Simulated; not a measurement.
**C₂H₅NSi: a few dozen steps of dynamics**

What does C₂H₅NSi do in its first 30 fs at constant energy, with the temperature set to 1500 K?

Computed with an electronic-structure code, Gaussian basis. Level: r2SCAN/6-31G* with rVV10 dispersion.

### 1 Structure used throughout

The geometry comes from an earlier relaxation with PBE0-D4 in a triple-zeta def2 set; it is a stationary point, not always the lowest conformer.

SMILES `N=C=C[SiH3]`, 9 atoms, charge 0, spin multiplicity 1.

Atoms are counted from 1 here; the program's logs count them from 0.

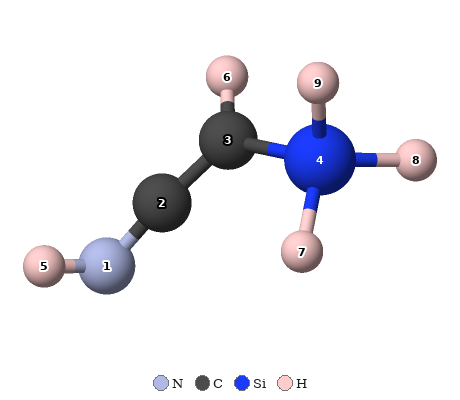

The geometry (nitrogen light blue, carbon dark grey, silicon blue, hydrogen pink); atoms are numbered from 1 in the order of the file.

### 2 Dynamics

in.yaml

```yaml
crystal:
  periodic: [false, false, false]
  atoms:
    - {symbol: N, position_ang: [0.336327, 0.852558, -2.253733]}
    - {symbol: C, position_ang: [0.485740, 0.660269, -1.063641]}
    - {symbol: C, position_ang: [0.690758, 0.331455, 0.184885]}
    - {symbol: Si, position_ang: [-0.445944, -0.834161, 1.061496]}
    - {symbol: H, position_ang: [-0.241366, 1.638155, -2.537959]}
    - {symbol: H, position_ang: [1.547733, 0.771094, 0.685734]}
    - {symbol: H, position_ang: [-1.518649, -1.245716, 0.121185]}
    - {symbol: H, position_ang: [0.290326, -2.037141, 1.533310]}
    - {symbol: H, position_ang: [-1.056523, -0.182914, 2.251621]}
basis:
  gaussian: {orbitals: "6-31G*"}
hamiltonian: {xc: {name: r2SCAN}, dispersion: rvv10}
md: {timestep: 1 fs, n_steps: 30, ensemble: nve, temperature: 1500, initial_velocities: maxwell_boltzmann, seed: 979}
```

The run is started by

```
dft run in.yaml --threads 2 --pin off --events-out ev --progress --plain --max-ram 4352MiB
```

What it wrote, cut to the lines that bear on the results:

```text
Functional definition: r2SCAN+rVV10
  name "r2SCAN+rVV10"
  cite "Furness, Kaplan, Ning, Perdew & Sun, J. Phys. Chem. Lett. 11, 8208 (2020) doi:10.1021/acs.jpclett.0c02405"
  cite "Furness, Kaplan, Ning, Perdew & Sun, J. Phys. Chem. Lett. 11, 9248 (2020) doi:10.1021/acs.jpclett.0c03077"
  cite "Vydrov & Van Voorhis, J. Chem. Phys. 133, 244103 (2010) doi:10.1063/1.3521275"
  cite "Sabatini, Gorni & de Gironcoli, Phys. Rev. B 87, 041108(R) (2013) doi:10.1103/PhysRevB.87.041108"
  cite "Ning et al., Phys. Rev. B 106, 075422 (2022) doi:10.1103/PhysRevB.106.075422"
  parent "r2scan"
[...]
932 factors; their error is unknown
[...]
mean field -11516.54276053 eV, -423.2251402563 hartree, gradient 1.2e-5 eV, S^2 0.000000; 0 other end points of the search recorded, 0 dependent functions left out
[...]
reference -11516.54276923 eV, -423.2251405760 hartree; 19, 19 occupied and 55, 55 virtual orbitals, 932 factors
md step     0: t =     0.00 fs  T =  1500.0 K  F+E_penalty+E_count = -11516.54276053 eV  E_kin = 1.357230 eV  conserved = -11515.18553054 eV  (26 SCF iters)
[...]
md step     7: t =     7.00 fs  T =   704.3 K  F+E_penalty+E_count = -11515.81030120 eV  E_kin = 0.637237 eV  conserved = -11515.17306372 eV  (30 SCF iters)
[...]
md step    14: t =    14.00 fs  T =   909.1 K  F+E_penalty+E_count = -11515.99990434 eV  E_kin = 0.822616 eV  conserved = -11515.17728796 eV  (30 SCF iters)
[...]
md step    21: t =    21.00 fs  T =   939.6 K  F+E_penalty+E_count = -11516.02132796 eV  E_kin = 0.850125 eV  conserved = -11515.17120345 eV  (31 SCF iters)
[...]
md step    28: t =    28.00 fs  T =   569.1 K  F+E_penalty+E_count = -11515.68222638 eV  E_kin = 0.514976 eV  conserved = -11515.16725065 eV  (31 SCF iters)
[...]
md step    29: t =    29.00 fs  T =   602.3 K  F+E_penalty+E_count = -11515.71404246 eV  E_kin = 0.544935 eV  conserved = -11515.16910728 eV  (30 SCF iters)
[...]
md step    30: t =    30.00 fs  T =   759.7 K  F+E_penalty+E_count = -11515.86293018 eV  E_kin = 0.687365 eV  conserved = -11515.17556539 eV  (29 SCF iters)
Total energy: -11515.86293927 eV, -423.2001572858 hartree
Atom 0 at     0.529726     0.847657    -2.355076 Å, force     0.664582    -1.492886     2.229415 eV/Å
Atom 1 at     0.429128     0.700706    -1.123588 Å, force     0.067110     0.302627    -1.715529 eV/Å
Atom 2 at     0.493986     0.488367     0.176188 Å, force    -0.523129    -1.181668     0.253831 eV/Å
Atom 3 at    -0.425275    -0.896470     1.126410 Å, force    -0.441562     1.538748     0.198543 eV/Å
Atom 4 at    -0.089856     1.441155    -2.845186 Å, force    -0.899955     1.091807    -0.548354 eV/Å
Atom 5 at     1.304291     1.022864     0.646858 Å, force     0.119981     0.309344     0.504038 eV/Å
Atom 6 at    -1.876776    -0.850837     1.318914 Å, force    -0.788391     0.603789    -0.805992 eV/Å
Atom 7 at    -0.284876    -2.252852     0.787314 Å, force     0.697651    -1.636460    -1.037745 eV/Å
Atom 8 at    -0.275350    -0.964214     2.563540 Å, force     1.103712     0.464700     0.921793 eV/Å
Dipole moment:    -0.032599     0.323283    -0.142044 e Å
```

Wall time 2 min (2 threads of Arm Neoverse V1, shared host).

### 3 The trajectory

One row in 2; energies are counted from the first frame:

```csv
time (fs),T (K),potential (meV),conserved (meV),Si4–H8 (Å)
0.0,1500,0.0,0.00,1.487
2.0,1235,249.6,10.07,1.601
4.0,894,560.2,11.90,1.669
6.0,713,725.6,13.40,1.663
8.0,735,701.4,9.60,1.582
10.0,723,708.1,5.43,1.457
12.0,592,839.7,18.19,1.363
14.0,909,542.9,8.24,1.387
16.0,1236,241.4,3.01,1.505
18.0,1180,297.6,7.67,1.624
20.0,984,479.0,12.41,1.683
22.0,970,491.1,11.50,1.662
24.0,1057,405.4,4.74,1.567
26.0,861,584.4,6.28,1.437
28.0,569,860.5,18.28,1.359
30.0,760,679.8,9.97,1.405
```

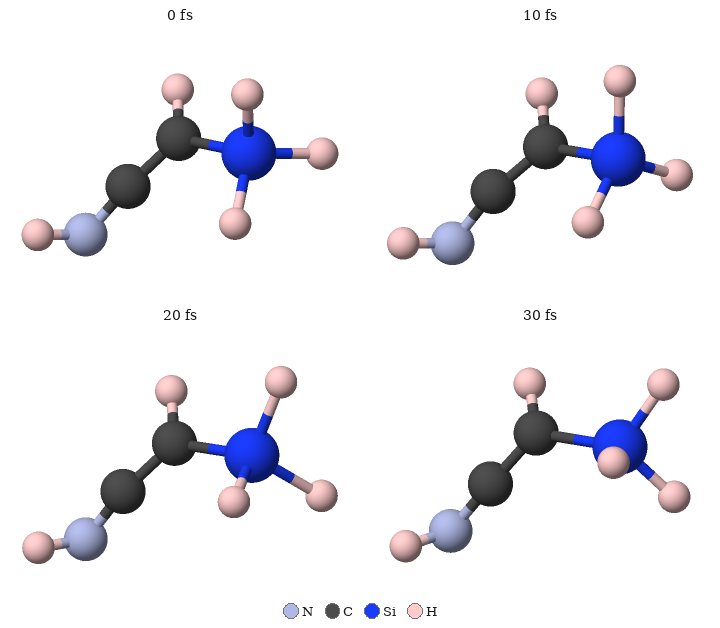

Four frames; sticks are those of the first frame.

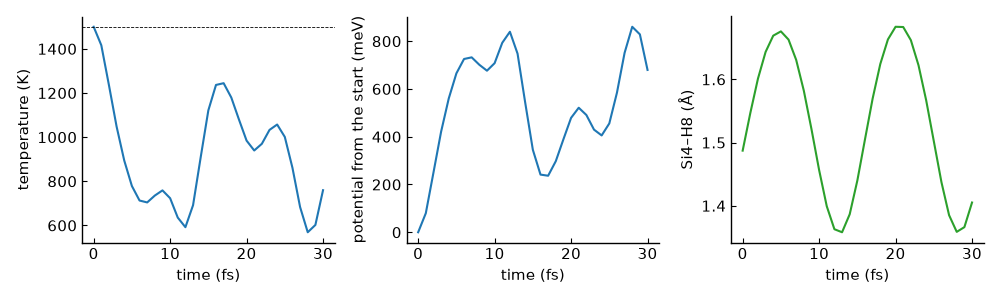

Temperature (the set value dashed), potential energy and the bond that swings most.

Positions (Å) and forces (eV/Å) at 30.0 fs:

```xyz
9

N     0.530    0.848   -2.355    0.665   -1.493    2.229
C     0.429    0.701   -1.124    0.067    0.303   -1.716
C     0.494    0.488    0.176   -0.523   -1.182    0.254
Si   -0.425   -0.896    1.126   -0.442    1.539    0.199
H    -0.090    1.441   -2.845   -0.900    1.092   -0.548
H     1.304    1.023    0.647    0.120    0.309    0.504
H    -1.877   -0.851    1.319   -0.788    0.604   -0.806
H    -0.285   -2.253    0.787    0.698   -1.636   -1.038
H    -0.275   -0.964    2.564    1.104    0.465    0.922
```

### 4 What came out

| quantity | value |
| --- | --- |
| length | 30 steps of 1.0 fs |
| temperature, first and last frame | 1500, 760 K |
| temperature, second half | mean 958 K, from 569 to 1244 K |
| swing of the potential | 861 meV |
| largest change of the conserved energy | 18.28 meV |
| range of Si4–H8 | 1.358 to 1.683 Å |

What this shows: From 1500 K at the start the temperature swings between 569 and 1500 K: with 9 atoms it has no steady value yet; starting near a minimum, about half of the kinetic energy flows into the potential. The conserved energy moves by 18.28 meV, 2.1 % of the potential's swing, so the step is short enough for this stretch. Si4–H8 swings most, by 0.33 Å; no bond breaks. A run of 30 fs gives no averages.
